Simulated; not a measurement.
# HfO2: what the fields show

Input file:

```
crystal:
  lattice:
    - [0.0, 2.522934952, 2.522934952]
    - [2.522934952, 0.0, 2.522934952]
    - [2.522934952, 2.522934952, 0.0]
  atoms:
    - { symbol: Hf, position: [0.0, 0.0, 0.0] }
    - { symbol: O, position: [0.75, 0.75, 0.75] }
    - { symbol: O, position: [0.25, 0.25, 0.25] }
hamiltonian:
  xc: pbe
  pseudopotentials: { kind: nc }
kpoints:
  mp_grid: { grid: [9, 9, 9] }
scf:
  occupations: { method: fermi_dirac, width: 0.05 }
output:
  forces: true
  stress: true
  eigenvalues: true
  write_density: true
  write_potential: true
  elf: true
  volumetric_format: npy
```

Command:

```sh
dft run input.yaml --threads 2 --pin off --max-ram 5120MiB --backend cpu --events-out ev --progress --plain --runs-dir out
```

Below, planes, directions and counts refer to the conventional cell (a = 5.05 Å, b = 5.05 Å, c = 5.05 Å, α = 90.00°, β = 90.00°, γ = 90.00°).

Space group Fm-3m; computed pressure about 8 GPa in this cell.

All numbers below come from Kohn-Sham DFT of a periodic cell, PBE, NC.

Core electrons are replaced by pseudopotentials, and the valence fields are smoothed inside the atomic spheres.

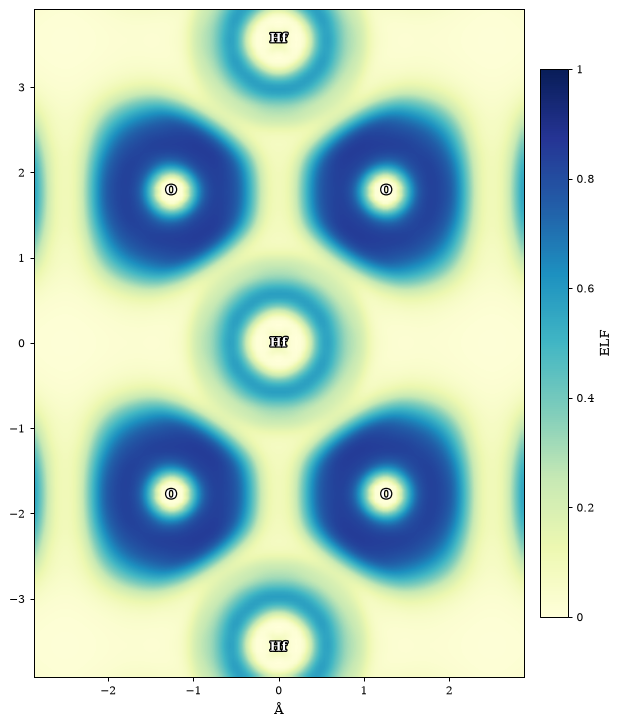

Figure 1. ELF on the (011) plane of the conventional cell.

What do the fields say about this system?

The section cuts through Hf and O sites.
Hf–O (2.18 Å): the ELF peaks at about 0.85 in the valence shell of O, 0.6 Å from its nucleus, and drops to about 0.15 between the two atoms: no localised pair shows between them.
The features right at Hf lie inside the core regions, where the map follows smoothed inner orbitals and isn't to be read closely.

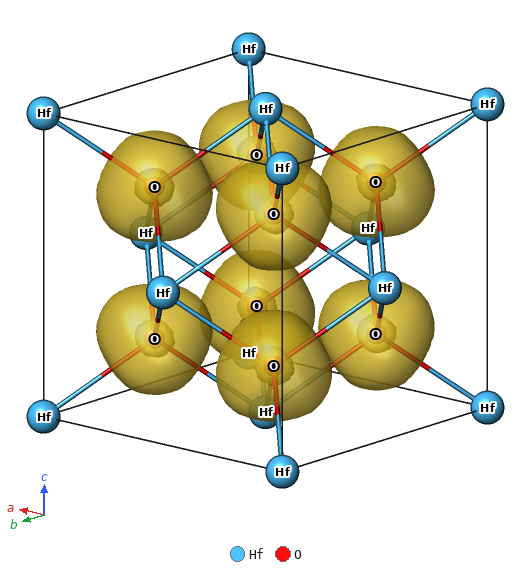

Figure 2. Isosurface of the ELF at 0.6 (yellow), seen at an oblique angle. Only the valence region is drawn (cores and ρ < 0.01 e/Å³ removed). Sticks mark near contacts.

What do the ELF domains correspond to?

The ELF exceeds this value in eight regions wrapped around O (the valence shell of each), counted in one cell of 12 atoms. Any copies at cell faces, edges or corners count once.

Does the calculation give a band gap?

It is gapped, with a Kohn–Sham gap of 3.9 eV on the k-point mesh, an upper bound to the gap of this method.

Cost: the PBE single point behind this (3 atoms in its input) took 4.1 s on 2 threads of AMD EPYC 7B13 (Zen 3), with a peak memory of 0.41 GiB. The host was shared, so the time is rough. The program was a development build.
